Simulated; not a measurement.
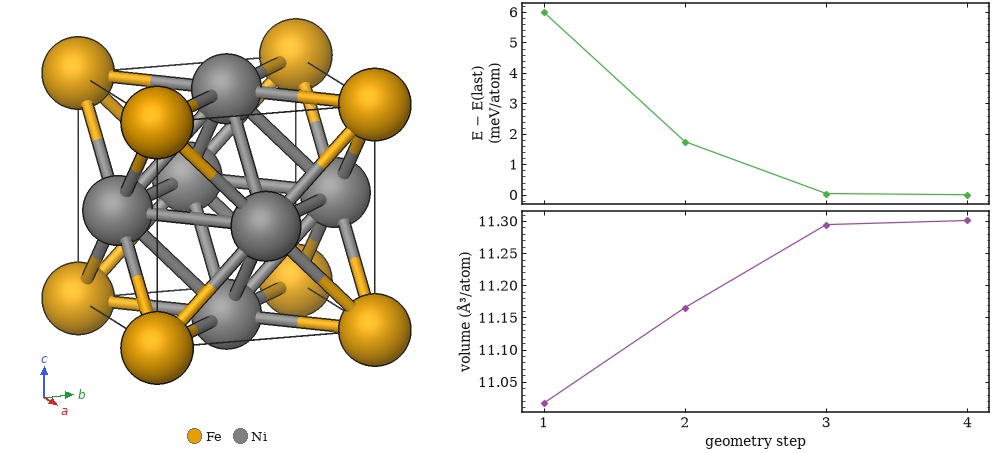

Beside the plot: the structure at the start.

History of a geometry optimisation. Atoms and cell relax. A closing SCF on a freshly chosen basis isn't drawn.

```
crystal:
  lattice:
    - [3.532124072, 0.0, 0.0]
    - [0.0, 3.532124072, 0.0]
    - [0.0, 0.0, 3.532124072]
  atoms:
    - { symbol: Fe, position: [0.0, 0.0, 0.0], spin: 3.2 }
    - { symbol: Ni, position: [0.0, 0.5, 0.5], spin: 0.75 }
    - { symbol: Ni, position: [0.5, 0.5, 0.0], spin: 0.75 }
    - { symbol: Ni, position: [0.5, 0.0, 0.5], spin: 0.75 }
basis:
  ecutwfc: 420
kpoints:
  mp_grid: { grid: [12, 12, 12] }
hamiltonian:
  xc: revpbe
scf:
  occupations: { method: gaussian, width: 0.1 }
output:
  forces: true
  eigenvalues: true
  stress: true
magnetization:
  spin_polarized: true
relax:
  adjacent_minimum: "off"
  f_tol: 0.008
  max_steps: 50
  cell: { stress_tol: 0.08, p_target: 1.0 }
```

Command:
```bash
dft run input.yaml --threads 1 --pin off --max-ram 2560MiB --backend cpu --events-out ev --progress --plain --runs-dir out
```

**How did the optimisation end?**

The optimisation met its thresholds at geometry 4, counting the start as the first. The energy fell by about 6 meV/atom from the first step to the last. The target is 1 GPa, so the enthalpy and not the energy is minimised. All forces vanish by symmetry, so only the cell moves.

**Was the starting cell too large or too small?**

The volume grows from 11.02 to 11.30 Å³ per atom (+2.6 %).

Cost: the calculation behind this (4 atoms in its input) took 2.1 min (wall time) on one thread of Intel Xeon Platinum 8375C (Ice Lake), with a peak memory of 0.6 GiB. The host was shared, and the program was a development build.
